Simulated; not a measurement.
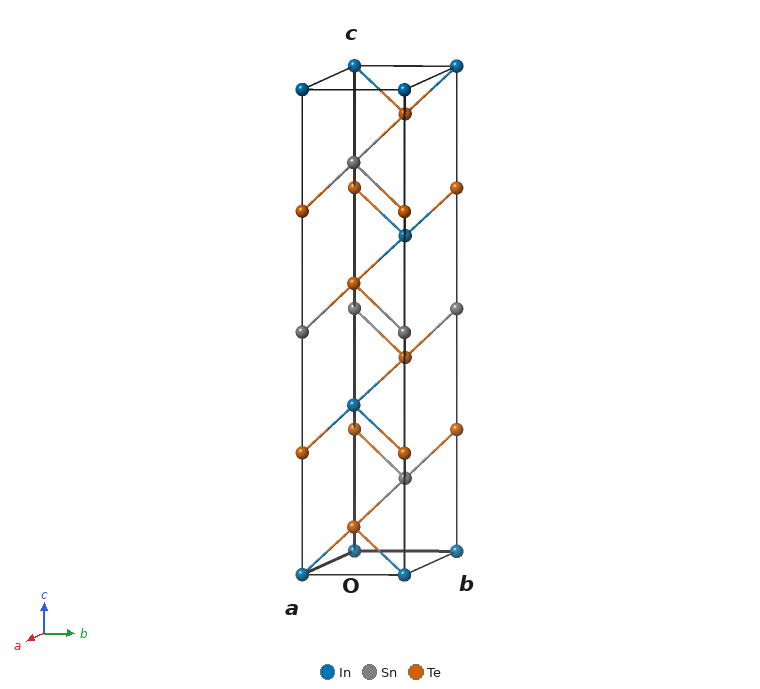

One unit cell is drawn above. Crystal: InSnTe2, the end point of a relaxation at fixed volume with DFT r2SCAN, scalar-relativistic, plane waves, PAW. The drawing is computed from the coordinates (standard cell, symmetry found to 0.002 Å).

```xyz
12
Lattice="4.4008 0.0000 0.0000 -2.2004 3.8112 0.0000 0.0000 0.0000 21.6860" Properties=species:S:1:pos:R:3 pbc="T T T"
In    0.0000    0.0000    0.0000
Sn    2.2004    1.2704   18.0716
Te    0.0000    0.0000   16.2427
Te    0.0000    2.5408   19.9006
In    2.2004    1.2704    7.2287
Sn    0.0000    2.5408    3.6143
Te    2.2004    1.2704    1.7854
Te    0.0000    0.0000    5.4433
In    0.0000    2.5408   14.4573
Sn    0.0000    0.0000   10.8430
Te    0.0000    2.5408    9.0140
Te    2.2004    1.2704   12.6719
```

Q: What is its point group?

A: -3m (D3d), order 12, trigonal system: one threefold axis, three twofold axes, three mirror planes, an inversion centre.

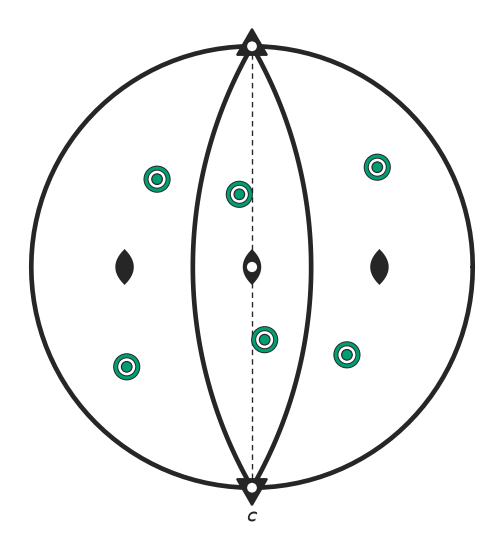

Stereographic projection: filled dots lie in the upper hemisphere, open rings in the lower; heavy lines are mirror planes (a heavy rim: a mirror in the plane of the page); lens, triangle, square and hexagon are 2-, 3-, 4- and 6-fold axes, a lens in an open square is −4, a triangle in an open hexagon −6; thin dashed diameters join the ends of axes that lie in the page; a small open circle marks inversion. The poles are one general form. The b axis points at the viewer.

Q: What does this class allow?

A: Class -3m is centrosymmetric, so neither piezoelectric nor pyroelectric; it is not chiral. Its Laue class is -3m.

Cost: the r2SCAN fixed-volume relaxation behind this (4 atoms in its input) took 6.2 min (wall time) on one thread (processor not recorded). The program was a development build.
